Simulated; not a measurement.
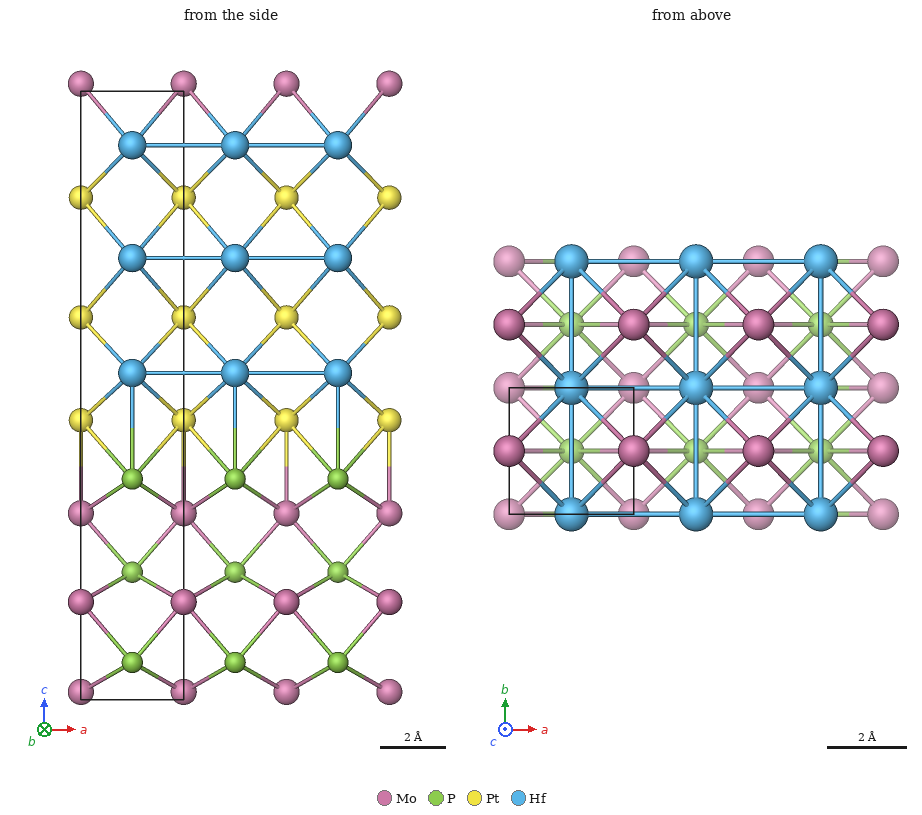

A ball-and-stick picture of a periodic stack of two materials, seen from the side and from above; the box is the simulation cell in a reduced setting, and 3×2 cells are drawn in the plane (a layer on the cell's face shows at both ends).

Which crystals and which planes make up the interface?

Answer. MoP (1 0 0) (P-6m2, 6 atoms) and HfPt (1 0 0) (Pm-3m, 6 atoms).

Give the in-plane cell and the period of the stack.

Answer. The in-plane vectors are 3.20 and 3.24 Å long, those of MoP, to which HfPt is strained; the stack repeats after 18.9 Å.

The atoms and the stacking vector were relaxed with DFT PBE, scalar-relativistic, plane waves, PAW, the in-plane cell held. The two parents, named as they started, are listed structures, not always the stable forms, and thin layers can change their stacking on relaxation.

Cost: the PBE cell relaxation behind this (12 atoms in its input) took 12 min of wall time on 4 threads of Arm Neoverse V1, with a peak memory of 1.6 GiB. The host was shared, so the time is rough. The program was a development build.
